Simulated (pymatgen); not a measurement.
# Cd₂P₃I seen with X-rays and with neutrons

Cd₂P₃I, monoclinic, space group C2/c (No. 15); a = 8.389 Å, b = 9.424 Å, c = 7.642 Å and β = 99.5° (computed by DFT). Both patterns were computed from this one structure by kinematic theory, for X-rays of 0.1173 Å and neutrons of 2.0775 Å (nuclear scattering alone). The axis d doesn’t depend on the wavelength, so lines of the same planes stand at the same place.

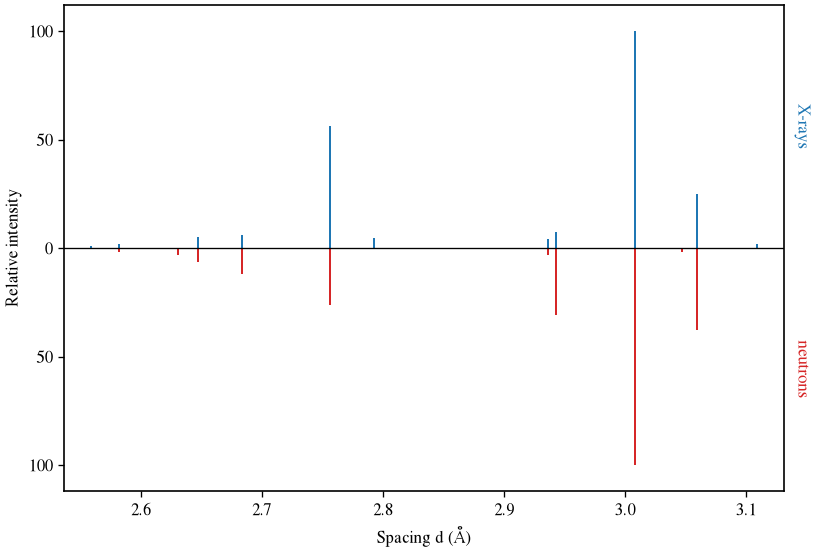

(221̄), at d = 3.008 Å, is the strongest line with both in the range shown. (221) goes from 56 % with X-rays to 26 % with neutrons. X-rays scatter from electrons, so I with 53 of them outweighs P with 15, and the atoms' scattering falls off towards small d. Neutrons scatter from nuclei, without such a fall-off, and with scattering lengths that have nothing to do with the number of electrons: 5.3 fm for I, 4.9 fm for Cd and 5.1 fm for P. The X-ray pattern was computed with B factors of 0.4 to 0.9 Å², the neutron pattern with the atoms at rest. Both patterns are scaled to their strongest line in the range shown; lines under about 0.5 % are missing. The run says nothing on whether this crystal structure is the stable one.

Wall times of the underlying runs (pymatgen, Cd2P3I), all on 1 thread of Arm Neoverse V2, shared host:

| run | wall time |
| --- | --- |
| X-ray powder pattern | 1.2 s |
| neutron powder pattern | 1.2 s |
